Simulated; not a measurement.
## YbSb (Fm-3m): vibrational entropy S against temperature, fitted and tested on a withheld row

System: YbSb (Fm-3m), 1 Yb and 1 Sb in the cell. Cell as run: a = 4.317, b = 4.317, c = 4.317 Å, angles 60.0, 60.0, 60.0°, 2 atoms. From the study “YbSb (Fm-3m): from the cell to its phonons”.

Method: DFT PBEsol, scalar-relativistic, plane waves, PAW. Settings shared by all rows: cutoff 420 eV, 12×12×12 k-mesh, 4×4×4 q-mesh, Methfessel-Paxton occupations, smearing width 0.2 eV. The program's warnings: eigensolver not converged. The phonon runs are without spin polarisation, although the cell has an odd electron count. The 4f shell is treated without a U, so valence and screening may be off. Spin-orbit coupling is left out, which can matter for the heavy elements here. A phonon run warned that its eigensolver left some bands unconverged in a pass. These are harmonic frequencies at zero temperature: anharmonic shifts, linewidths and thermal expansion are left out.

Harmonic thermodynamic functions per atom, from the density of states. Interpolated from a 4×4×4 q mesh.

Computed values, one withheld:

```csv
temperature (K),vibrational entropy S (J/mol-atom/K)
0,0.00
50,9.69
100,22.25
200,38.06
300,47.88
400,54.95
500,60.47
600,?
700,68.82
800,72.14
900,75.07
1000,77.69
```

**Question.** Fit the rows given and predict the vibrational entropy S at temperature = 600 K.

**Law.** At high temperature the harmonic entropy is S = 3R [ln(T/θ₀) + 1] + b/T², with kθ₀ the geometric mean of ħω, so S − 3R ln T is a straight line in 1/T² (3R = 24.943 J/(mol K), T in K). Only rows from 300 K up are used. In symbols, S − 3R ln T = c0 + c1 (10⁴/T²), with vibrational entropy S in J/mol-atom/K.

**Fit.** Least squares on 7 rows: the means are 0.0388556 for 10⁴/T² and -94.5477 for S − 3R ln T; the sums about the means are Sxx = 0.00819644 and Sxy = 0.0177144. So c1 = Sxy/Sxx = 2.1612 and c0 = -94.5477 − c1 × 0.0388556 = -94.6316.

```csv
temperature (K),10⁴/T²,S − 3R ln T,computed,fit,computed − fit
300,0.11111,-94.3917,47.88,47.880,0.000
400,0.0625,-94.4975,54.95,54.951,-0.001
500,0.04,-94.5435,60.47,60.468,0.002
700,0.020408,-94.5862,68.82,68.819,0.001
800,0.015625,-94.5969,72.14,72.139,0.001
900,0.012346,-94.6049,75.07,75.070,0.000
1000,0.01,-94.6129,77.69,77.693,-0.003
```

The intercept is 3R (1 − ln θ₀), so θ₀ = exp(1 − c0/3R) = 121 K, or 83.9 cm⁻¹.

**Prediction.** At temperature = 600 K, 10⁴/T² = 0.027778, the fit gives S − 3R ln T = -94.5716, so the law predicts 64.990 J/mol-atom/K. The computed value is 64.99 J/mol-atom/K, within one unit of its last digit of the prediction. The row lies between fitted rows, so this is an interpolation.

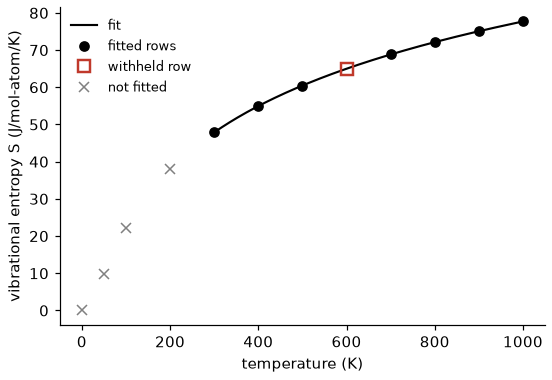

The rows, the fitted law and the withheld row.

Cost of the run (DFPT phonons, PBEsol, YbSb, 2 atoms, k-mesh 12×12×12, cutoff 420 eV, q-mesh 4×4×4): 7 min of wall time on 4 threads of Intel Xeon Platinum 8488C (Sapphire Rapids), shared host.

[Logs are printed without paths, hosts, clocks, repeated set-up lines and the standing remarks that a program may print on its own settings, such as how far it seeks lower states.]

[Hosts, paths, dates, database ids (printed as entryN), source tags and the programs' standing remarks are cut or masked in the printed files.]
